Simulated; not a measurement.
**Where Zn_i (6-fold void) puts its levels in the gap of ZnO (P6_3mc)**

Aim: at which Fermi levels does Zn_i (6-fold void) in ZnO (P6_3mc) change its charge? The model is a cell of 72 host atoms with 1 Zn put in.

Method: place-levels on r2SCAN runs: charge-transition levels and formation energies with image-charge correction and potential alignment at the atomic sites; PAW set soft_1.

**Measured values to reproduce.**

“Band structure of ZnO from resonant x-ray emission spectroscopy” (2008, arxiv:0805.4641) quotes from earlier work for ZnO, wurtzite (bulk crystal): band gap (fundamental direct gap at Gamma, experimental literature value) 3.4 eV [Rounded literature value quoted in passing for comparison with theory; sample, method and …].

## 1. The starting structure

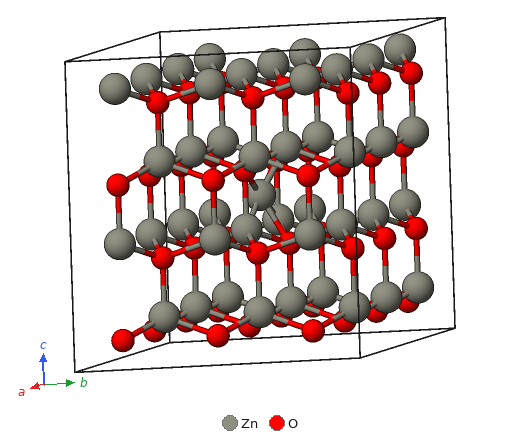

Start, viewed slightly off an axis; zinc grey, oxygen red. Some periodic images of atoms are drawn too.

The cell holds 73 atoms: 37 Zn and 36 O. Cell: a = 9.705 Å, b = 9.705 Å, c = 10.424 Å, α = 90.0°, β = 90.0°, γ = 120.0°. It derives from ZnO (space group P6_3mc). Nearest the centre at fractional (0.719, 0.772, 0.345): Zn73 at 0.00 Å, Zn70 at 1.89 Å, O68 at 1.89 Å, O67 at 1.90 Å, O43 at 1.90 Å, Zn65 at 1.90 Å, Zn41 at 1.90 Å, Zn62 at 2.92 Å.

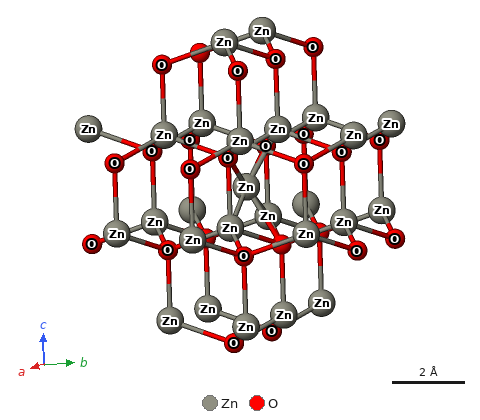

The atoms within 5 Å of the centre.

Coordinates:

```xyz
73
Lattice="9.7047 0.0000 0.0000 -4.8523 8.4045 0.0000 0.0000 0.0000 10.4244" Properties=species:S:1:pos:R:3 pbc="T T T"
Zn    1.6174    0.9338    2.6083
Zn    0.0000    1.8677    0.0022
O     1.6174    0.9338    4.5862
O     0.0000    1.8677    1.9801
Zn    1.6174    0.9338    7.8205
Zn    0.0000    1.8677    5.2144
O     1.6174    0.9338    9.7984
O     0.0000    1.8677    7.1923
Zn    0.0000    3.7353    2.6083
Zn   -1.6174    4.6692    0.0022
O     0.0000    3.7353    4.5862
O    -1.6174    4.6692    1.9801
Zn    0.0000    3.7353    7.8205
Zn   -1.6174    4.6692    5.2144
O     0.0000    3.7353    9.7984
O    -1.6174    4.6692    7.1923
Zn   -1.6174    6.5368    2.6083
Zn   -3.2349    7.4707    0.0022
O    -1.6174    6.5368    4.5862
O    -3.2349    7.4707    1.9801
Zn   -1.6174    6.5368    7.8205
Zn   -3.2349    7.4707    5.2144
O    -1.6174    6.5368    9.7984
O    -3.2349    7.4707    7.1923
Zn    4.8523    0.9338    2.6083
Zn    3.2349    1.8677    0.0022
O     4.8523    0.9338    4.5862
O     3.2349    1.8677    1.9801
Zn    4.8523    0.9338    7.8205
Zn    3.2349    1.8677    5.2144
O     4.8523    0.9338    9.7984
O     3.2349    1.8677    7.1923
Zn    3.2349    3.7353    2.6083
Zn    1.6174    4.6692    0.0022
O     3.2349    3.7353    4.5862
O     1.6174    4.6692    1.9801
Zn    3.2349    3.7353    7.8205
Zn    1.6174    4.6692    5.2144
O     3.2349    3.7353    9.7984
O     1.6174    4.6692    7.1923
Zn    1.6174    6.5368    2.6083
Zn    0.0000    7.4707    0.0022
O     1.6174    6.5368    4.5862
O     0.0000    7.4707    1.9801
Zn    1.6174    6.5368    7.8205
Zn    0.0000    7.4707    5.2144
O     1.6174    6.5368    9.7984
O     0.0000    7.4707    7.1923
Zn    8.0872    0.9338    2.6083
Zn    6.4698    1.8677    0.0022
O     8.0872    0.9338    4.5862
O     6.4698    1.8677    1.9801
Zn    8.0872    0.9338    7.8205
Zn    6.4698    1.8677    5.2144
O     8.0872    0.9338    9.7984
O     6.4698    1.8677    7.1923
Zn    6.4698    3.7353    2.6083
Zn    4.8523    4.6692    0.0022
O     6.4698    3.7353    4.5862
O     4.8523    4.6692    1.9801
Zn    6.4698    3.7353    7.8205
Zn    4.8523    4.6692    5.2144
O     6.4698    3.7353    9.7984
O     4.8523    4.6692    7.1923
Zn    4.8523    6.5368    2.6083
Zn    3.2349    7.4707    0.0022
O     4.8523    6.5368    4.5862
O     3.2349    7.4707    1.9801
Zn    4.8523    6.5368    7.8205
Zn    3.2349    7.4707    5.2144
O     4.8523    6.5368    9.7984
O     3.2349    7.4707    7.1923
Zn    3.2349    6.4841    3.5972
```

Screening for the image-charge correction: ε∞ = (5.30, 5.30, 5.34), ε0 = (10.07, 10.07, 10.93), from a response run on this crystal (DFPT, PBEsol) at that run's own cell.

The cell's shortest repeat is 9.7 Å.

## 2. Charge states

A transition level is the Fermi level at which two charge states cost the same, so each charge needs its own total energy, at its own relaxed structure.

Each atom starts 0.05 Å or so off its site in a random direction: a symmetric start keeps its symmetry, and would miss off-centre moves and Jahn–Teller distortions. Forces are taken at one point at (¼, ¼, ¼). The cell holds 1 electron more than the neutral one, with a uniform background that keeps it neutral on the whole. The electron count is odd, so at least one spin is unpaired; this run locks the moment at 1 μB.

The sampling was tested on the host first: at the k-points planned (1x1x1 shifted 0.25 0.25 0.25) its energy lies -0.008 eV an atom from the dense-mesh value, under the bound of 0.02 eV set for this test; that bounds the host's error, not the defect's.

One of the inputs; charge, spin and start change from state to state.

File qm1_M1.relax/input.yaml:

```yaml
crystal:
  lattice:
    - [3.23489549, 0.0, 0.0]
    - [-1.61744775, 2.80150168, 0.0]
    - [0.0, 0.0, 5.2122085]
  atoms:
    - { symbol: Zn, position: [0.66666667, 0.33333333, 0.50041752] }
    - { symbol: Zn, position: [0.33333333, 0.66666667, 0.00041752] }
    - { symbol: O, position: [0.66666667, 0.33333333, 0.87989248] }
    - { symbol: O, position: [0.33333333, 0.66666667, 0.37989248] }
  supercell: [3, 3, 2]
  defects:
    - { interstitial: { symbol: Zn, position: [0.719085, 0.771503, 0.345078] } }
total_charge: -1
basis:
  ecutwfc: 500
  xc_grid: 2
hamiltonian:
  xc: r2scan
  pseudopotentials: { kind: paw, paw: { folder: soft_1 } }
kpoints:
  mp_grid: { grid: [1, 1, 1], shift: [0.25, 0.25, 0.25] }
magnetization:
  spin_polarized: true
  initial_magnetization: 1
  spin_locking: { lock_magnetization: hard }
scf:
  occupations: { method: fixed }
  max_iter: 80
output:
  forces: true
  charged_corrections: { epsilon: [5.3, 5.3, 5.34], static_epsilon: [10.07, 10.07, 10.93] }
relax:
  f_tol: 0.02
  max_steps: 80
  random_displacement: { amplitude: 0.05, seed: 875 }
checkpoint:
  write: "../qm1_M1.relax.run"
  compress: false
  write_wavefunctions: true
  write_every: 100000
```

Command:

```sh
> dft run input.yaml --threads 4 --pin off --max-ram 15073MiB --backend cpu --events-out ev --progress --plain --runs-dir out
```

The relaxed structure is kept and the sampling changed to a 2×2×2 shifted mesh.

The run of this state that the levels use, under r2SCAN:

File qm1_M1.point/input.yaml:

```yaml
crystal:
  checkpoint: "../qm1_M1.relax.run"
  host: checkpoint
total_charge: -1
basis:
  ecutwfc: 500
  xc_grid: 2
hamiltonian:
  xc: r2scan
  pseudopotentials: { kind: paw, paw: { folder: soft_1 } }
kpoints:
  mp_grid: { grid: [2, 2, 2], shift: [0.5, 0.5, 0.5] }
magnetization:
  spin_polarized: true
  initial_magnetization: 1
  spin_locking: { lock_magnetization: hard }
scf:
  occupations: { method: fermi_dirac, width: 0.01 }
  max_iter: 80
output:
  forces: true
  eigenvalues: true
  charged_corrections:
    epsilon: [5.3, 5.3, 5.34]
    static_epsilon: [10.07, 10.07, 10.93]
    defect_position: [0.719085, 0.771503, 0.345078]
  eigenstates: { localisation: true }
  populations: true
  efg: {}
  band_densities: [{ bands: [v1, v1] }, { bands: [c1, c1] }]
  write_density: true
  write_potential: true
  volumetric_format: npy
checkpoint:
  read: "../qm1_M1.relax.run"
  write: "../qm1_M1.point.run"
  compress: false
  write_wavefunctions: false
  write_every: 100000
```

Relaxations under r2SCAN at one point at (¼, ¼, ¼); times on 4 threads of Arm Neoverse V2, shared host:

```
charge  moment (μB)  occupations    outcome  steps  largest displacement against the far atoms (Å)     time
    −1            1        fixed  converged     13                                            0.87   15 min
     0            0        fixed  converged      8                                            0.90  4.6 min
    +1            1        fixed  converged      8                                            0.87   10 min
    +2            0        fixed  converged      8                                            0.87  4.5 min
     0            2        fixed  converged     11                                            0.93   12 min
```

Single points under r2SCAN at a 2×2×2 shifted mesh; times on 4 threads of Arm Neoverse V2, shared host:

```
charge  moment (μB)  occupations    outcome     time
    −1            1  fermi-dirac  converged  8.9 min
     0            0  fermi-dirac  converged  3.3 min
    +1            1  fermi-dirac  converged  7.4 min
    +2            0  fermi-dirac  converged  2.8 min
     0            2  fermi-dirac  converged  8.7 min
```

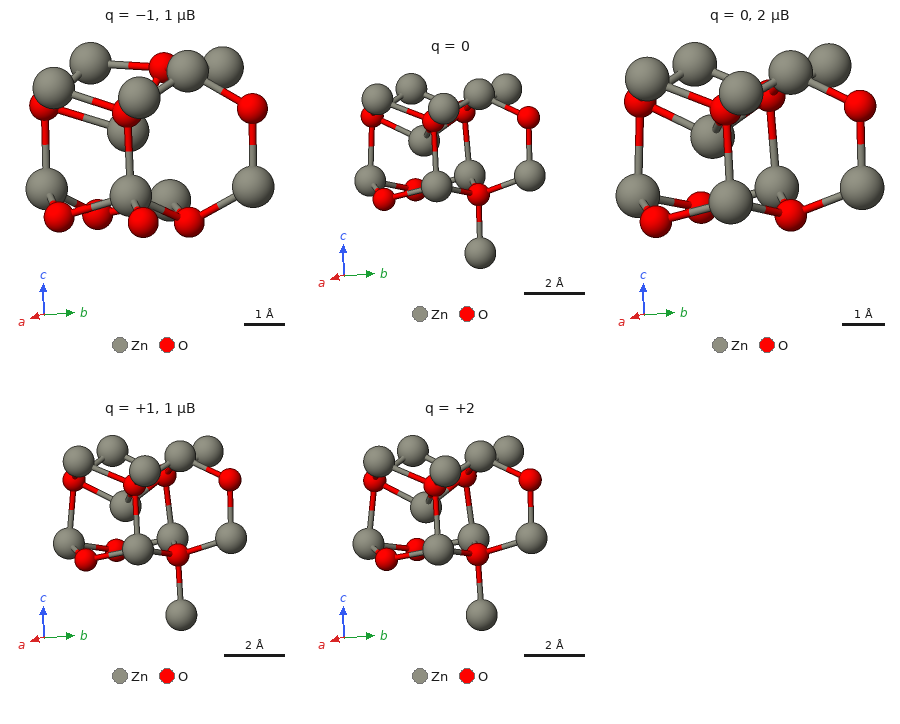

The structures near the centre after relaxation with r2SCAN, by charge.

Distances (Å) from Zn73 to the nearest atoms after relaxation with r2SCAN:

```
charge  moment (μB)      1.      2.      3.       4.       5.       6.
    −1            1  O 1.96  O 2.22  O 2.22  Zn 2.30  Zn 2.49  Zn 2.49
     0            0  O 2.01  O 2.01  O 2.01  Zn 2.41  Zn 2.41  Zn 2.42
     0            2  O 2.00  O 2.01  O 2.01  Zn 2.42  Zn 2.42  Zn 2.42
    +1            1  O 2.00  O 2.00  O 2.01  Zn 2.42  Zn 2.42  Zn 2.42
    +2            0  O 2.00  O 2.00  O 2.00   O 2.39   O 2.40  Zn 2.42
```

## 3. Placing the levels, r2SCAN

A charged cell interacts with its images and the background, and its potential has another zero than the host's. place-levels removes the first by a point-charge model, screened by the static dielectric constant since the ions have relaxed around the charge, and the second by comparing potentials at atoms far from the defect.

The host is a run of the defect-free crystal in the same cutoffs, grids and k-points, so that basis and sampling errors cancel in part in the differences. The host is run in a cell of 4 atoms on a matching mesh. Its band edges are searched through the zone by a band path, so the gap is smaller than, or equal to, that on the mesh. Chemical potentials are energies per atom of Zn (hcp), run with the same functional and cutoff.

File levels.point.yaml:

```yaml
host:
  run: host.point.run
states: [qm1_M1.point.run, q0.point.run, qp1_M1.point.run, qp2.point.run, q0_M2.point.run]
geometry_from:
  qm1_M1.point.run: qm1_M1.relax.run
  q0.point.run: q0.relax.run
  qp1_M1.point.run: qp1_M1.relax.run
  qp2.point.run: qp2.relax.run
  q0_M2.point.run: q0_M2.relax.run
  host.point.run: host.relax.run
chemical_potentials:
  Zn:
    energy: -3325.676395
    dataset: "<sha256 of the dataset>"
epsilon: [5.3, 5.3, 5.34]
static_epsilon: [10.07, 10.07, 10.93]
vertical:
  - { from: qm1_M1.point.run, to: qm1_M1.point_neutral.run }
  - { from: qp1_M1.point.run, to: qp1_M1.point_neutral.run }
  - { from: qp2.point.run, to: qp2.point_neutral.run }
```

Command:

```sh
> dft place-levels levels.point.yaml -- --threads 4 --pin off --max-ram 15073MiB
```

Numbers of over 12 decimals in the logs are rounded to 6 here.

Output:

```text
[... repeated set-up lines and file paths are left out, and long positions are rounded to six places ...]
(+2/+1) 1.277 eV above the valence edge (+1.647 eV without the band-filling correction), in the conduction band
(+1/0) 1.456 eV above the valence edge (+1.935 eV without the band-filling correction), in the conduction band
(0/-1) 2.199 eV above the valence edge (+2.885 eV without the band-filling correction), in the conduction band
formation energy of charge +2: -0.053 eV with the Fermi level at the valence edge
formation energy of charge +1: +1.225 eV with the Fermi level at the valence edge
formation energy of charge 0: +2.681 eV with the Fermi level at the valence edge
formation energy of charge -1: +4.880 eV with the Fermi level at the valence edge
vertical -1 to 0: no energy, since no alignment is typed
  the change from vertical[0].from (qm1_M1.point.run) to vertical[0].to (qm1_M1.point_neutral.run): by its potential at epsilon [5.3, 5.3, 5.34] it is spread over the cell along a vector, with an rms radius of about 6.7 Å (4.1 4.1 3.4 Å across the planes of [...]
vertical +1 to 0: no energy, since no alignment is typed
  the change from vertical[1].from (qp1_M1.point.run) to vertical[1].to (qp1_M1.point_neutral.run): by its potential at epsilon [5.3, 5.3, 5.34] it stands at 0.651 0.685 0.345, with an rms radius of about 5.2 Å (2.9 2.9 3.2 Å across the planes of the cell's [...]
vertical +2 to 0: no energy, since no alignment is typed
  the change from vertical[2].from (qp2.point.run) to vertical[2].to (qp2.point_neutral.run): by its potential at epsilon [5.3, 5.3, 5.34] it stands at 0.648 0.688 0.336, with an rms radius of about 5.3 Å (2.9 2.9 3.3 Å across the planes of the cell's [...]
  edges by r2scan, gap 1.235 eV; the host is sampled to repeats of 19.41 Å
  the defect's cells are sampled to repeats of 19.41 Å, like sampling
  charge +2: -143557.1419 eV with its correction of +1.230 eV, at epsilon [10.07, 10.07, 10.93], aligned at sites: +0.1963 eV, mean over 32 atomic sites at or beyond 4.85 Å from the defect at [0.7191, 0.7715, 0.3451], with +0.000711 for the charge's moments [...]
  charge +1: -143548.5773 eV with its correction of +0.486 eV, at epsilon [10.07, 10.07, 10.93], aligned at sites: +0.2766 eV, mean over 32 atomic sites at or beyond 4.85 Å from the defect at [0.7191, 0.7715, 0.3451], with +0.000614 for the charge's moments [...]
  charge 0: +0.000 eV for its dipole among its images, +0.014 omitted
  charge -1: -143529.9225 eV with its correction of -0.169 eV, at epsilon [10.07, 10.07, 10.93], aligned at sites: +0.3783 eV, mean over 32 atomic sites at or beyond 4.85 Å from the defect at [0.7191, 0.7715, 0.3451], with +0.000025 for the charge's moments [...]
  charge 0: states[4] (q0_M2.point.run) stands 0.908 eV higher, with a moment of 2.00 μB against 0.00
  of states[3] (qp2.point.run): it parts from the run at its places by a charge that spreads by about 2.9 Å along one vector (1.5 Å or more is wide), by its potential at epsilon [5.3, 5.3, 5.34], taken for that of held ions (one typed too small widens it), [...]
  of states[2] (qp1_M1.point.run): how wide its charge is, is not read beside other atoms or cores, and a band state would take no correction. [...]
  of states[1] (q0.point.run): a band-filling correction moves a carrier to the host's band edge, which changes its energy by -0.848 eV; [...]
  of states[0] (qm1_M1.point.run): it parts from the run at its places by a charge that spreads by about 4.1 Å along one vector (1.5 Å or more is wide), by its potential at epsilon [5.3, 5.3, 5.34], taken for that of held ions (one typed too small widens it), [...]
  of states[4] (q0_M2.point.run): its alignment with the host at atomic sites is doubtful: the mean over the far sites moves by -0.0704 eV from their farther parts to their nearer, more than 0.05 eV. [...]
  of vertical[0].from (qm1_M1.point.run): its moments are held at its close (magnetization.spin_locking), by a field of 0.103 eV a Bohr magneton, and its energy and levels are of the state that this holds: a run that lets them go can end lower; [...]
  of vertical[1].from (qp1_M1.point.run): its displacements don't fall off away from the defect: farther atoms stand 0.046 Å off the host's places. [...]
  of vertical[1].to (qp1_M1.point_neutral.run): its displacements don't fall off away from the defect: farther atoms stand 0.046 Å off the host's places. [...]
  of vertical[2].from (qp2.point.run): its displacements don't fall off away from the defect: farther atoms stand 0.048 Å off the host's places. [...]
  of vertical[2].to (qp2.point_neutral.run): its displacements don't fall off away from the defect: farther atoms stand 0.048 Å off the host's places. [...]
```

Wall time 0.47 s (4 threads of Arm Neoverse V2, shared host).

(Part 1 of 2 ends here.)

[Logs are printed without paths, hosts, clocks, repeated set-up lines and the standing remarks that a program may print on its own settings, such as how far it seeks lower states.]

[Hosts, paths, dates, database ids (printed as entryN), source tags and the programs' standing remarks are cut or masked in the printed files.]

[Where a table of states has a column of steps, it counts the stored structures, which are thinned; the runs took as many ionic steps or more.]

[A defect's name tells the site on which it was built; relaxed atoms can leave that site.]

[For some hosts the program warned that the k-mesh of the response run may be too coarse for force constants and the static dielectric constant; such warnings are not shown here.]
